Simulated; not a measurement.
**LiAl₁₆C₁₂ (charge +1): geometry relaxation (part 1 of 3)**

- system: LiAl₁₆C₁₂ (defect cell, 29 atoms in the cell, total charge +1)
- method: DFT PBEsol, scalar-relativistic, plane waves, PAW, no spin polarisation

The structure derives from an entry of the Crystallography Open Database. It belongs to a series of runs on one base structure; here: Li interstitial, charge +1, atoms relaxed.

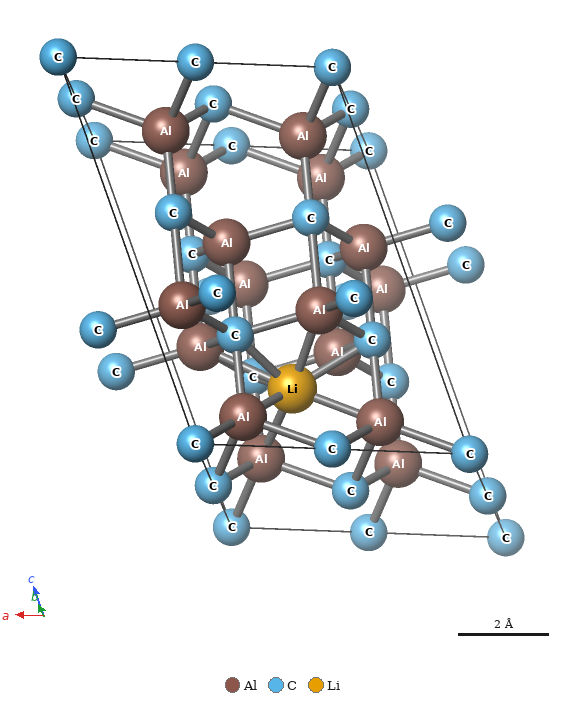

Fig. 1: The starting structure (ball-and-stick view of the cell of the calculation, seen at an oblique angle; bonded neighbours outside the cell are drawn too).

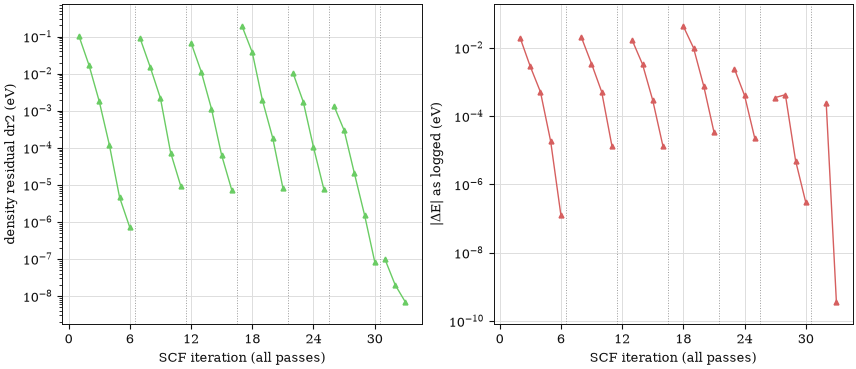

Fig. 2: Convergence of the self-consistent field: density residual dr2 and size of the energy change against the SCF iteration. The dotted lines part the SCF passes of the relaxation: geometry steps, rejected trials and re-solves on a re-selected basis. The 7 passes take 3 to 6 iterations each, 33 in all.

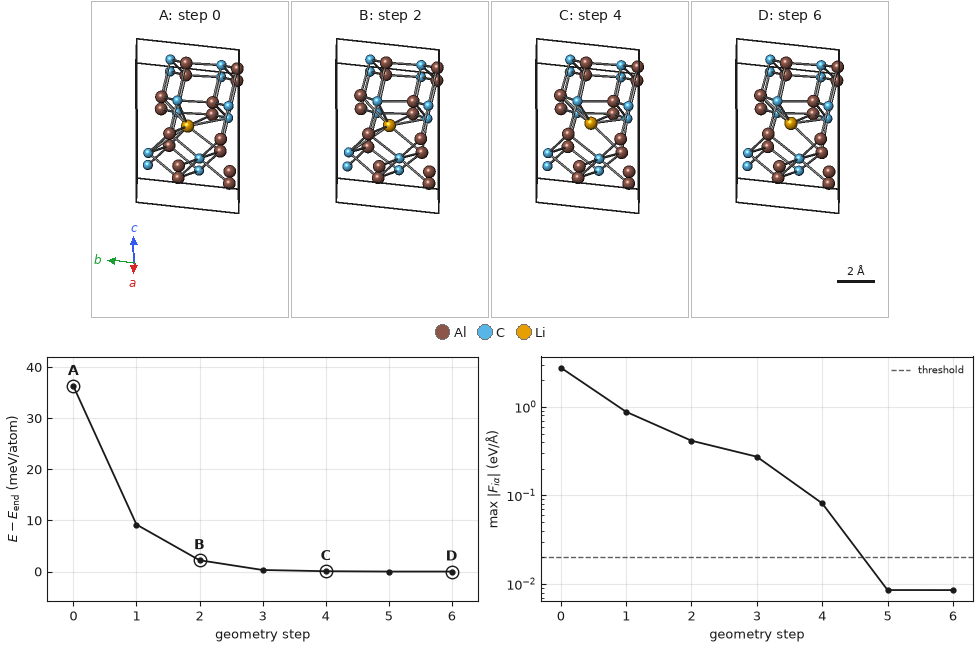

Fig. 3: Frames of the relaxation (ball-and-stick view of the cell of the calculation (origin shifted), seen at an oblique angle) above the curves, on which the letters mark them (the first geometry is step 0 here and step 1 in the log).

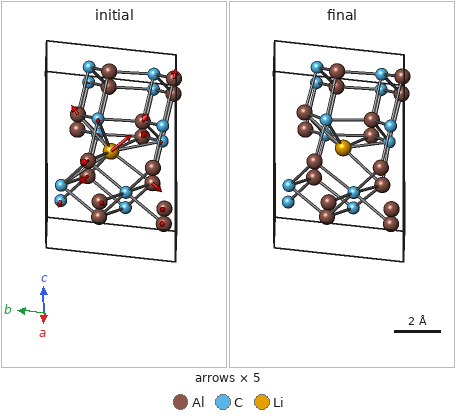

Fig. 4: Before (left) and after (right) the relaxation, at one scale (ball-and-stick view of the cell of the calculation (origin shifted), seen at an oblique angle). The red arrows give the displacements, magnified 5 times. The energy falls by 36.3 meV per atom in 6 geometry steps. Largest force component: 2.8 eV/Å at the start, 0.0085 eV/Å at the end. The atom that moves furthest is Li29 (0.23 Å). Largest moves by element: Li 0.23 Å, Al 0.13 Å, C 0.07 Å. The cell doesn't change. Among the contacts that change: Al16–Li29 2.078 → 2.373 Å, Al14–Li29 2.120 → 2.373 Å, C23–Li29 2.281 → 2.028 Å, C27–Li29 2.656 → 2.901 Å. Among the angles that change: Al16–C24–Li29 62.8° → 73.3°, C23–Al15–Li29 64.8° → 54.9°, Al3–Li29–Al15 169.5° → 179.1°. (Atoms are counted from 1 in the order of the input.)

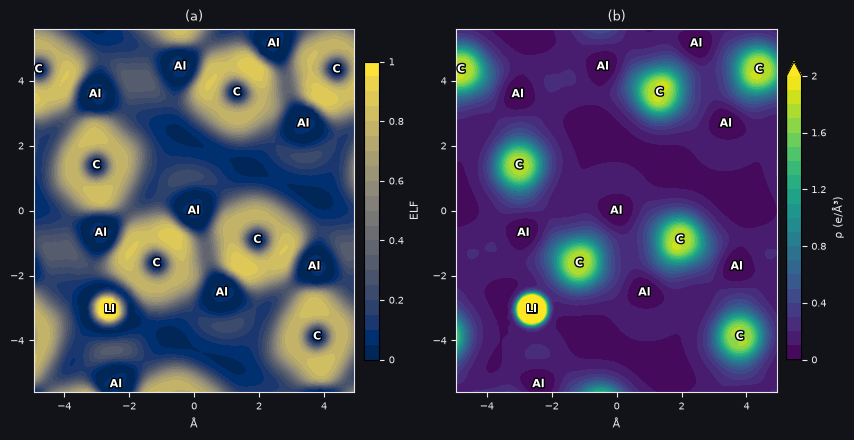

Fig. 5: (a) electron localisation function; (b) valence pseudo-density on the (11̄0) plane of the calculation cell. Atoms in the plane: Al, C and Li. Al–C (1.90 Å): ρ is about 0.68 e/Å³ halfway; the ELF peaks at about 0.90 between the atoms (a polar covalent bond). Li–C (2.03 Å): ρ is about 0.42 e/Å³ halfway; the ELF is about 0.65 at the midpoint. Al–C (1.99 Å): the density is about 0.59 e/Å³ at the midpoint; the ELF peaks at about 0.90 between the atoms (a shared but strongly polarised pair). Al–C (2.08 Å): ρ is about 0.51 e/Å³ halfway; the ELF is about 0.85 at the midpoint. Away from the nuclei the density in this plane falls to 0.04 e/Å³ at its lowest. The strong features right at Li lie inside the PAW spheres (semicore, d or f shells) and say nothing about bonding. In a PAW calculation such maps are meaningful between the atoms, not at the nuclei.

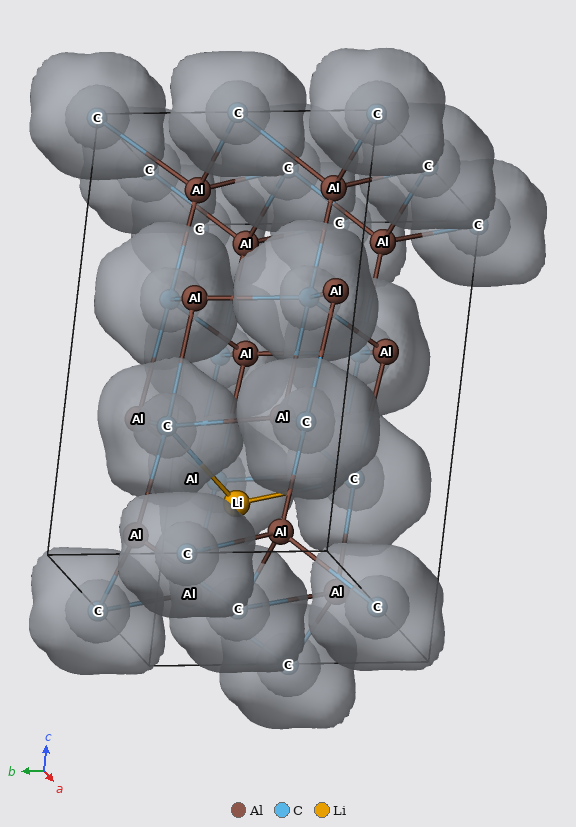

Fig. 6: Isosurface of the electron localisation function at 0.7 (grey), seen at an oblique angle. Core shells and regions of very low density are left out. Sticks mark near contacts. The outline is the calculation cell. Values along the shortest contacts: Al–C (1.90 Å): the ELF peaks at about 0.90 between the atoms (a shared but strongly polarised pair). Li–C (2.03 Å): the ELF is about 0.65 at the midpoint.

The input that produced these results follows, with the program's output.

The input
```yaml
crystal:
  lattice:
    - [3.3380977419, 5.7817548896, 0.0]
    - [-3.3380977419, 5.7817548896, 0.0]
    - [0.0, 3.8545032598, 8.3274397847]
  atoms:
    - { symbol: Al, position: [0.8700743977, 0.8700743977, 0.389776807] }
    - { symbol: Al, position: [0.8700743977, 0.3700743977, 0.389776807] }
    - { symbol: Al, position: [0.3700743977, 0.8700743977, 0.389776807] }
    - { symbol: Al, position: [0.3700743977, 0.3700743977, 0.389776807] }
    - { symbol: Al, position: [0.1299256023, 0.1299256023, 0.610223193] }
    - { symbol: Al, position: [0.1299256023, 0.6299256023, 0.610223193] }
    - { symbol: Al, position: [0.6299256023, 0.1299256023, 0.610223193] }
    - { symbol: Al, position: [0.6299256023, 0.6299256023, 0.610223193] }
    - { symbol: Al, position: [0.7065197708, 0.7065197708, 0.8804406876] }
    - { symbol: Al, position: [0.7065197708, 0.2065197708, 0.8804406876] }
    - { symbol: Al, position: [0.2065197708, 0.7065197708, 0.8804406876] }
    - { symbol: Al, position: [0.2065197708, 0.2065197708, 0.8804406876] }
    - { symbol: Al, position: [0.2934802292, 0.2934802292, 0.1195593124] }
    - { symbol: Al, position: [0.2934802292, 0.7934802292, 0.1195593124] }
    - { symbol: Al, position: [0.7934802292, 0.2934802292, 0.1195593124] }
    - { symbol: Al, position: [0.7934802292, 0.7934802292, 0.1195593124] }
    - { symbol: C, position: [0.7833429822, 0.7833429822, 0.6499710534] }
    - { symbol: C, position: [0.7833429822, 0.2833429822, 0.6499710534] }
    - { symbol: C, position: [0.2833429822, 0.7833429822, 0.6499710534] }
    - { symbol: C, position: [0.2833429822, 0.2833429822, 0.6499710534] }
    - { symbol: C, position: [0.2166570178, 0.2166570178, 0.3500289466] }
    - { symbol: C, position: [0.2166570178, 0.7166570178, 0.3500289466] }
    - { symbol: C, position: [0.7166570178, 0.2166570178, 0.3500289466] }
    - { symbol: C, position: [0.7166570178, 0.7166570178, 0.3500289466] }
    - { symbol: C, position: [0.0, 0.0, 0.0] }
    - { symbol: C, position: [0.0, 0.5, 0.0] }
    - { symbol: C, position: [0.5, 0.0, 0.0] }
    - { symbol: C, position: [0.5, 0.5, 0.0] }
    - { symbol: Li, position: [0.5786401179, 0.6136466123, 0.2369806309] }
total_charge: 1
basis:
  ecutwfc: 420
  xc_grid: 2
kpoints:
  mp_grid: { grid: [3, 3, 3], shift: [0.0, 0.0, 0.0] }
hamiltonian:
  xc: pbesol
scf:
  occupations: { method: gaussian, width: 0.02 }
output:
  forces: true
  stress: false
  eigenvalues: true
  write_density: true
  write_potential: true
  elf: true
  volumetric_format: npy
relax:
  adjacent_minimum: "off"
  f_tol: 0.02
  max_steps: 60
```

Launch command:
```bash
dft run input.yaml --threads 4 --pin off --max-ram 8192MiB --backend cpu --events-out ev --progress --plain --runs-dir out
```

The program's output
```
Engine: dft, x86_64-unknown-linux-gnu
Pseudopotentials: kind: paw
Pseudopotential: Al, paw, valence charge 3, recommended cutoff 420 eV (normal), Al.paw
Pseudopotential: C, paw, valence charge 4, recommended cutoff 420 eV (normal), C.paw
Pseudopotential: Li, paw, valence charge 3, recommended cutoff 420 eV (normal), Li.paw
Functional definition: PBEsol
  exchange = pbesol_x
  correlation = pbesol_c
Crystal: 29 atoms, lattice volume = 321.440 Å³
Basis set: ecut = 420 eV, 6255 PW (Γ), exchange–correlation on 90×90×128 points (8 copies of the dense FFT grid, shifted against one another)
Bands: 78, of which v1, the nominal top of the filled ones, is band 49 counted from 1 (48 counted from 0)
Symmetry: 1 space group operations
Space group: P1 (ITA 1), of the structure as read, at distance tolerance 6.9e-5 Å
k-points: 14 of 27 (time reversal used)
Non-local potential: Al, projectors of the file, l = 0: 2, l = 1: 2, l = 2: 1
Non-local potential: C, projectors of the file, l = 0: 2, l = 1: 2, l = 2: 1
Non-local potential: Li, projectors of the file, l = 0: 3, l = 1: 2, l = 2: 1
PAW form: soft (Blöchl's): semilocal exchange-correlation on the pseudo side does not see the compensation charge
PAW frozen core: Al, regenerated for the run's functional, and the local potential with it (the file was generated under x = pbe(κ = 0.804, μ = 0.2195149727645171), c = pbe(β = 0.06672455060314922))
PAW frozen core: C, regenerated for the run's functional, and the local potential with it (the file was generated under x = pbe(κ = 0.804, μ = 0.2195149727645171), c = pbe(β = 0.06672455060314922))
PAW one-centre angular grid: Al, 110 points (default); XC on 64 Gauss nodes
PAW one-centre angular grid: C, 110 points (default); XC on 64 Gauss nodes
PAW one-centre angular grid: Li, 110 points (default); XC on 64 Gauss nodes
Initial density: superposition of atomic densities (neutral atoms scaled as one to the charged cell's electrons: chi_scale 0, normalization atom), corrected by the library's trained network
Initial wavefunctions: pseudopotential atomic-orbital guess
Functional: x = pbesol(κ = 0.804, μ = 0.12345679012345678), c = pbesol(β = 0.046)
SCF iter   1: F=—  HF=-11566.049128 eV  |F-HF|=—  |Δ(HF+E_count)|=         —  Δρ=3.09e-3  dr2=1.07e-1  ethr=1.77e-3  ⟨swp⟩=6.0  Hψ=5136  notcnv=0  defer=114
preconditioner: auto → Resta (q_TF=auto, 2.238 Å⁻¹)  ε∞=4.8  [insulator: Δε(μ)=1.097 eV  Ē_g=10.376 eV  σ=0.020 eV  W_gap=1.00  n_scr=64 (ndim 8)  ℏωp=20.3 eV  f_vac=0.000  D(μ)=0.00/eV (n_scr^D=0)  ε∞_Penn≈4.8]
SCF iter   2: F=—  HF=-11566.029258 eV  |F-HF|=—  |Δ(HF+E_count)|=   1.99e-2  Δρ=1.59e-3  dr2=1.71e-2  ethr=1.09e-4  ⟨swp⟩=2.0  Hψ=1356  notcnv=0  defer=299
SCF iter   3: F=—  HF=-11566.026397 eV  |F-HF|=—  |Δ(HF+E_count)|=   2.86e-3  Δρ=5.54e-4  dr2=1.82e-3  ethr=1.75e-5  ⟨swp⟩=2.4  Hψ=1347  notcnv=0  defer=301
SCF iter   4: F=—  HF=-11566.025887 eV  |F-HF|=—  |Δ(HF+E_count)|=   5.11e-4  Δρ=1.66e-4  dr2=1.19e-4  ethr=1.86e-6  ⟨swp⟩=2.2  Hψ=1270  notcnv=0  defer=301
iter 5 did not close the SCF: its close was put off for the readings that it lacked (scf_convergence_deferred on its scf_iter line)
SCF iter   5: F=-11566.025866 eV  HF=-11566.025868 eV  |F-HF|=2.11e-6  |Δ(HF+E_count)|=   1.84e-5  Δρ=3.47e-5  dr2=4.60e-6  ethr=1.21e-7  ⟨swp⟩=2.4  Hψ=1554  notcnv=0  defer=301
SCF iter   6: F=-11566.025868 eV  HF=-11566.025868 eV  |F-HF|=4.55e-7  |Δ(HF+E_count)|=   1.29e-7  Δρ=1.35e-5  dr2=7.11e-7  ethr=4.69e-9  ⟨swp⟩=16.9  Hψ=9296  notcnv=0
SCF 1 converged in 6 iterations: F = -11566.025868 eV  dr2 = 7.11e-7
  greatest PAW one-centre occupation: 1.001 electrons in one spin orbital (limit 2), on the Li atom at site 28 (counted from 0), in its partial waves of l = 0
relax step   1: F+E_penalty+E_count = -11566.02586759 eV  Δ(F+E_penalty+E_count) = +0.000e0 eV  max|allowed force component| = 2.775e0 eV/Å  Δτ_max = 0.0000 Å  (6 SCF iters, dr2 threshold 1.00e-5 eV, accepted)
Initial density: handed on by an earlier stage of this run
Initial wavefunctions: those handed on with the density
iter 1 solved again at ethr=9.19e-5 eV; its pass at ethr=3.10e-3 eV (dr2=9.01e-2 eV) is discarded
SCF iter   1: F=—  HF=-11566.835865 eV  |F-HF|=—  |Δ(HF+E_count)|=         —  Δρ=5.30e-3  dr2=9.13e-2  ethr=9.19e-5  ⟨swp⟩=1.0  Hψ=3964  notcnv=0  defer=303
preconditioner: auto → Resta (q_TF=auto, 2.238 Å⁻¹)  ε∞=4.8  [insulator: Δε(μ)=1.241 eV  Ē_g=10.376 eV  σ=0.020 eV  W_gap=1.00  n_scr=64 (ndim 8)  ℏωp=20.3 eV  f_vac=0.000  D(μ)=0.00/eV (n_scr^D=0)  ε∞_Penn≈4.8]
SCF iter   2: F=—  HF=-11566.815215 eV  |F-HF|=—  |Δ(HF+E_count)|=   2.07e-2  Δρ=2.22e-3  dr2=1.51e-2  ethr=9.19e-5  ⟨swp⟩=2.2  Hψ=1331  notcnv=0  defer=303
SCF iter   3: F=—  HF=-11566.811751 eV  |F-HF|=—  |Δ(HF+E_count)|=   3.46e-3  Δρ=8.49e-4  dr2=2.19e-3  ethr=1.54e-5  ⟨swp⟩=2.4  Hψ=1444  notcnv=0  defer=303
SCF iter   4: F=—  HF=-11566.811236 eV  |F-HF|=—  |Δ(HF+E_count)|=   5.15e-4  Δρ=1.34e-4  dr2=7.44e-5  ethr=2.23e-6  ⟨swp⟩=2.6  Hψ=1478  notcnv=0  defer=303
SCF iter   5: F=-11566.811216 eV  HF=-11566.811222 eV  |F-HF|=6.46e-6  |Δ(HF+E_count)|=   1.36e-5  Δρ=4.65e-5  dr2=9.25e-6  ethr=7.59e-8  ⟨swp⟩=18.9  Hψ=10583  notcnv=0
SCF 2 converged in 5 iterations: F = -11566.811216 eV  dr2 = 9.25e-6
  greatest PAW one-centre occupation: 1.000 electrons in one spin orbital (limit 2), on the Li atom at site 28 (counted from 0), in its partial waves of l = 0
relax step   2: F+E_penalty+E_count = -11566.81121585 eV  Δ(F+E_penalty+E_count) = -7.853e-1 eV  max|allowed force component| = 8.797e-1 eV/Å  Δτ_max = 0.0952 Å  (5 SCF iters, dr2 threshold 1.00e-4 eV, accepted)
```

Run time: the PBEsol relaxation behind this (29 atoms in its input) needed 46 s (wall time) on 4 threads of Intel Xeon Platinum 8488C (Sapphire Rapids), with a peak memory of 1 GiB. The host was shared, and the program was a development build.
